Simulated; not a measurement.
**Geometry relaxation, with input and output: CH6Si**

System: CH6Si.
Method: RKS PBE0-D4/def2-TZVP.

Figures and captions count atoms from 1; the log counts them from 0 in places.

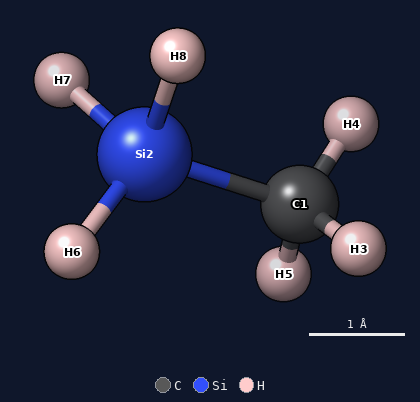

The input geometry (ball-and-stick view, seen at a tilt; atoms are numbered from 1 in the order of the input).

The input
```yaml
crystal:
  periodic: [false, false, false]
  atoms:
    - {symbol: C, position_ang: [-0.891472, -0.159850, 2.041614]}
    - {symbol: Si, position_ang: [0.371454, 0.232425, 0.754492]}
    - {symbol: H, position_ang: [-1.124567, -1.225742, 2.056177]}
    - {symbol: H, position_ang: [-1.810268, 0.406433, 1.880965]}
    - {symbol: H, position_ang: [-0.488983, 0.114348, 3.021095]}
    - {symbol: H, position_ang: [1.608067, -0.579102, 0.771648]}
    - {symbol: H, position_ang: [0.664992, 1.664915, 0.530717]}
    - {symbol: H, position_ang: [-0.291847, -0.191200, -0.594761]}
basis:
  gaussian: {orbitals: def2-TZVP}
hamiltonian: {xc: pbe0, dispersion: d4}
relax: {f_tol: 0.005, max_steps: 200}
```

Hardware: 4 threads of Arm Neoverse V2, 23 GiB of memory available, shared host.

Command:
```bash
dft run in.yaml --threads 4 --pin off --events-out ev --progress --plain --max-ram 9574MiB
```

Log
```
Functional definition: PBE0
  name "PBE0"
  cite "Adamo & Barone, J. Chem. Phys. 110, 6158 (1999) doi:10.1063/1.478522"
  cite "Perdew, Burke & Ernzerhof, Phys. Rev. Lett. 77, 3865 (1996) doi:10.1103/PhysRevLett.77.3865"
  parent pbe
  parameter a = 0.25
  parameter kappa = 0.804
  parameter beta = 0.06672455060314922
  exchange = (1 - a)*pbe_x(kappa = kappa, mu = beta*pi^2/3) + a*exact_x
  correlation = pbe_c(beta = beta)
712 factors; their error is unknown
mean field evaluation 1: about -9003.3700 eV, gradient 4.6e1 eV
mean field evaluation 2: about -9001.6705 eV, gradient 4.9e1 eV
mean field evaluation 4: about -9008.1501 eV, gradient 5.5e-1 eV
mean field evaluation 8: about -9008.1783 eV, gradient 9.8e-3 eV
mean field -9008.17825944 eV, -331.0444450718 hartree, gradient 7.2e-5 eV, S^2 0.000000; 0 other end points of the search recorded, 0 dependent functions left out
the calculation of the forces begins
reference -9008.17828818 eV, -331.0444461281 hartree; 13, 13 occupied and 91, 91 virtual orbitals, 712 factors
relax step   1: F+E_penalty+E_count = -9008.26268218 eV  Δ(F+E_penalty+E_count) = +0.000e0 eV  max|allowed force component| = 2.295e0 eV/Å  Δτ_max = 0.0000 Å  (22 SCF iters, accepted)
these checks for a lower state are left out or cut short: starts, cluster_reference, orbital_swaps, neighbouring_geometries, increment
712 factors; their error is unknown
mean field evaluation 16: about -9008.3126 eV, gradient 2.3e-1 eV
mean field -9008.31271105 eV, -331.0493860775 hartree, gradient 2.6e-5 eV, S^2 0.000000; 0 other end points of the search recorded, 0 dependent functions left out
the calculation of the forces begins
reference -9008.31273977 eV, -331.0493871328 hartree; 13, 13 occupied and 91, 91 virtual orbitals, 712 factors
relax step   2: F+E_penalty+E_count = -9008.39706439 eV  Δ(F+E_penalty+E_count) = -1.344e-1 eV  max|allowed force component| = 4.213e-1 eV/Å  Δτ_max = 0.1409 Å  (26 SCF iters, accepted)
these checks for a lower state are left out or cut short: starts, cluster_reference, orbital_swaps, neighbouring_geometries, increment
712 factors; their error is unknown
mean field -9008.32963419 eV, -331.0500079915 hartree, gradient 2.3e-5 eV, S^2 0.000000; 0 other end points of the search recorded, 0 dependent functions left out
the calculation of the forces begins
reference -9008.32966287 eV, -331.0500090452 hartree; 13, 13 occupied and 91, 91 virtual orbitals, 712 factors
relax step   3: F+E_penalty+E_count = -9008.41399122 eV  Δ(F+E_penalty+E_count) = -1.693e-2 eV  max|allowed force component| = 1.183e-1 eV/Å  Δτ_max = 0.0480 Å  (26 SCF iters, accepted)
these checks for a lower state are left out or cut short: starts, cluster_reference, orbital_swaps, neighbouring_geometries, increment
712 factors; their error is unknown
mean field evaluation 32: about -9008.3311 eV, gradient 1.4e-3 eV
mean field -9008.33108326 eV, -331.0500612438 hartree, gradient 2.3e-5 eV, S^2 0.000000; 0 other end points of the search recorded, 0 dependent functions left out
the calculation of the forces begins
reference -9008.33111197 eV, -331.0500622988 hartree; 13, 13 occupied and 91, 91 virtual orbitals, 712 factors
relax step   4: F+E_penalty+E_count = -9008.41539959 eV  Δ(F+E_penalty+E_count) = -1.408e-3 eV  max|allowed force component| = 2.232e-2 eV/Å  Δτ_max = 0.0073 Å  (27 SCF iters, accepted)
these checks for a lower state are left out or cut short: starts, cluster_reference, orbital_swaps, neighbouring_geometries, increment
712 factors; their error is unknown
mean field -9008.33113209 eV, -331.0500630382 hartree, gradient 1.3e-5 eV, S^2 0.000000; 0 other end points of the search recorded, 0 dependent functions left out
the calculation of the forces begins
reference -9008.33116081 eV, -331.0500640935 hartree; 13, 13 occupied and 91, 91 virtual orbitals, 712 factors
relax step   5: F+E_penalty+E_count = -9008.41543221 eV  Δ(F+E_penalty+E_count) = -3.262e-5 eV  max|allowed force component| = 2.865e-3 eV/Å  Δτ_max = 0.0020 Å  (20 SCF iters, accepted)
```

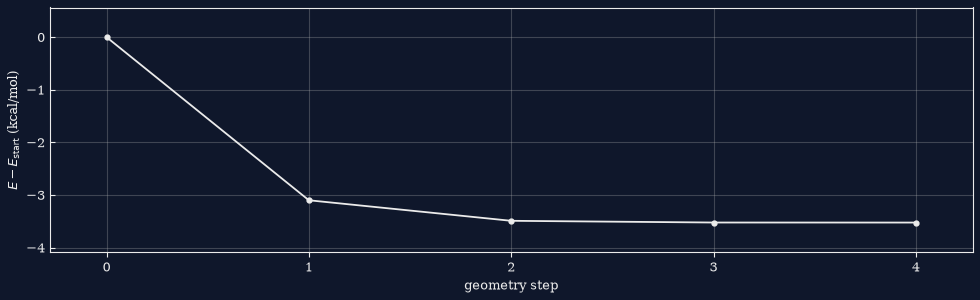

Progress of the relaxation, step by step (the first geometry is step 0 here and step 1 in the log).

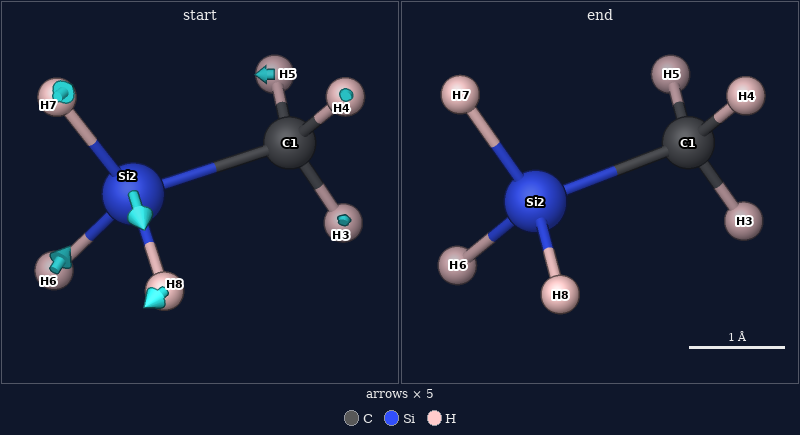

Before (left) and after (right) the relaxation, at one scale (ball-and-stick view, seen at a tilt). The teal arrows give the displacements, magnified 5 times. Si2 moves most after the best rigid fit: 0.12 Å. Largest moves by element: Si 0.12 Å, H 0.07 Å, C 0.01 Å. Distances before and after: Si2–H8 1.562 → 1.488 Å, C1–Si2 1.845 → 1.871 Å, Si2–H6 1.479 → 1.488 Å. Among the angles that change: C1–Si2–H8 104.7° → 110.7°, C1–Si2–H6 116.6° → 110.7°, H6–Si2–H8 102.5° → 108.2°. The energy falls by 3.52 kcal/mol in 4 geometry steps. Largest force component: 2.3 eV/Å at the start, 0.0029 eV/Å at the end. (Atoms are counted from 1 in the order of the input.)

```
712 factors; their error is unknown
mean field -9008.33113209 eV, -331.0500630382 hartree, gradient 1.4e-5 eV, S^2 0.000000; 1 other end points of the search recorded, 0 dependent functions left out
the calculation of the forces begins
reference -9008.33116081 eV, -331.0500640935 hartree; 13, 13 occupied and 91, 91 virtual orbitals, 712 factors
Total energy: -9008.41546093 eV, -331.0531620659 hartree
Atom 0 at    -0.878088    -0.154205     2.042197 Å, force     0.002742     0.001003    -0.001501 eV/Å
Atom 1 at     0.321283     0.200291     0.650794 Å, force    -0.002865    -0.001101     0.000897 eV/Å
Atom 2 at    -1.124857    -1.217460     2.079848 Å, force     0.000827    -0.002125     0.000172 eV/Å
Atom 3 at    -1.806419     0.404701     1.905634 Å, force    -0.000938     0.002059    -0.000290 eV/Å
Atom 4 at    -0.449752     0.129284     3.006077 Å, force     0.000651     0.000210    -0.000511 eV/Å
Atom 5 at     1.585346    -0.562440     0.837688 Å, force    -0.000708    -0.000076     0.000798 eV/Å
Atom 6 at     0.655971     1.649413     0.600111 Å, force    -0.000606    -0.000308     0.000821 eV/Å
Atom 7 at    -0.266107    -0.187356    -0.660402 Å, force     0.000898     0.000337    -0.000386 eV/Å
Dipole moment:    -0.110970    -0.032776     0.128956 e Å
```

Trajectory as extended XYZ (Å, eV, eV/Å), 5 frames, from step=1 to step=5
```
8
Properties=species:S:1:pos:R:3:forces:R:3 step=1 energy=-9008.26268
C    -0.8915   -0.1598    2.0416    0.2210   0.1705   0.7314
Si    0.3715    0.2324    0.7545   -0.8101  -0.5848  -2.2947
H    -1.1246   -1.2257    2.0562    0.0117   0.0135  -0.0578
H    -1.8103    0.4064    1.8810    0.0225  -0.0112  -0.0553
H    -0.4890    0.1143    3.0211   -0.1998  -0.0695   0.1327
H     1.6081   -0.5791    0.7716    0.1715   0.0458   0.3831
H     0.6650    1.6649    0.5307    0.1240   0.1581   0.3707
H    -0.2918   -0.1912   -0.5948    0.4591   0.2777   0.7899
8
Properties=species:S:1:pos:R:3:forces:R:3 step=2 energy=-9008.39706
C    -0.8696   -0.1500    2.0480   -0.1225  -0.0527  -0.0098
Si    0.3029    0.1912    0.6385    0.4213   0.1730  -0.0386
H    -1.1124   -1.2135    2.0723   -0.0743  -0.0405   0.0463
H    -1.7942    0.4095    1.8980   -0.0845  -0.0164   0.0438
H    -0.4599    0.1269    3.0239    0.0667   0.0129  -0.1415
H     1.5908   -0.5474    0.8541   -0.2034   0.0060  -0.1256
H     0.6692    1.6460    0.6185   -0.1292  -0.1709  -0.1066
H    -0.2894   -0.2005   -0.6913    0.1259   0.0886   0.3320
8
Properties=species:S:1:pos:R:3:forces:R:3 step=3 energy=-9008.41399
C    -0.8771   -0.1539    2.0416   -0.0352  -0.0125   0.0213
Si    0.3190    0.1996    0.6534   -0.0073  -0.0023   0.0070
H    -1.1221   -1.2178    2.0764   -0.0108   0.0079   0.0159
H    -1.8044    0.4063    1.9020   -0.0032  -0.0102   0.0179
H    -0.4473    0.1301    3.0044   -0.0110  -0.0033   0.0126
H     1.5789   -0.5583    0.8369    0.0979  -0.0661   0.0216
H     0.6544    1.6419    0.6006    0.0204   0.1183   0.0018
H    -0.2641   -0.1858   -0.6534   -0.0508  -0.0319  -0.0982
8
Properties=species:S:1:pos:R:3:forces:R:3 step=4 energy=-9008.41540
C    -0.8775   -0.1540    2.0421   -0.0145  -0.0051   0.0093
Si    0.3206    0.2001    0.6518    0.0223   0.0076  -0.0164
H    -1.1238   -1.2174    2.0784   -0.0031  -0.0003   0.0043
H    -1.8055    0.4052    1.9042   -0.0027  -0.0012   0.0044
H    -0.4501    0.1291    3.0064    0.0013   0.0008   0.0021
H     1.5850   -0.5623    0.8377    0.0000  -0.0016   0.0015
H     0.6558    1.6491    0.6001   -0.0012   0.0013   0.0012
H    -0.2672   -0.1877   -0.6588   -0.0020  -0.0015  -0.0063
8
Properties=species:S:1:pos:R:3:forces:R:3 step=5 energy=-9008.41543
C    -0.8781   -0.1542    2.0422    0.0027   0.0010  -0.0015
Si    0.3213    0.2003    0.6508   -0.0029  -0.0011   0.0009
H    -1.1249   -1.2175    2.0798    0.0008  -0.0021   0.0002
H    -1.8064    0.4047    1.9056   -0.0009   0.0021  -0.0003
H    -0.4498    0.1293    3.0061    0.0007   0.0002  -0.0005
H     1.5853   -0.5624    0.8377   -0.0007  -0.0001   0.0008
H     0.6560    1.6494    0.6001   -0.0006  -0.0003   0.0008
H    -0.2661   -0.1874   -0.6604    0.0009   0.0003  -0.0004
```

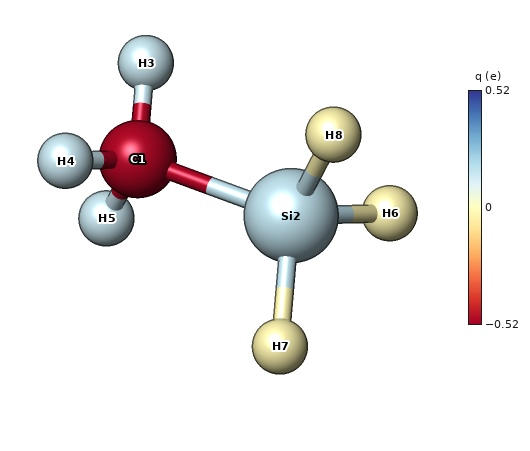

Mulliken charges, as the colour of each atom (ball-and-stick view, seen at a tilt; atoms are numbered from 1 in the order of the input; Mulliken charges depend strongly on the basis). By element: C −0.50, Si +0.16 and H −0.03 to +0.14 e.

Results in brief

- outcome: converged
- total energy: −9008.4155 eV
- mean-field energy: −9008.3312 eV
- dispersion energy: −0.0843 eV
- SCF solution under orbital rotations: stable
- largest force (length of the vector) at the end: 0.003 eV/Å
- dipole moment: 0.83 D
- wall time: 3.2 s (CPU time 11 s)
- peak memory: 0.53 GiB
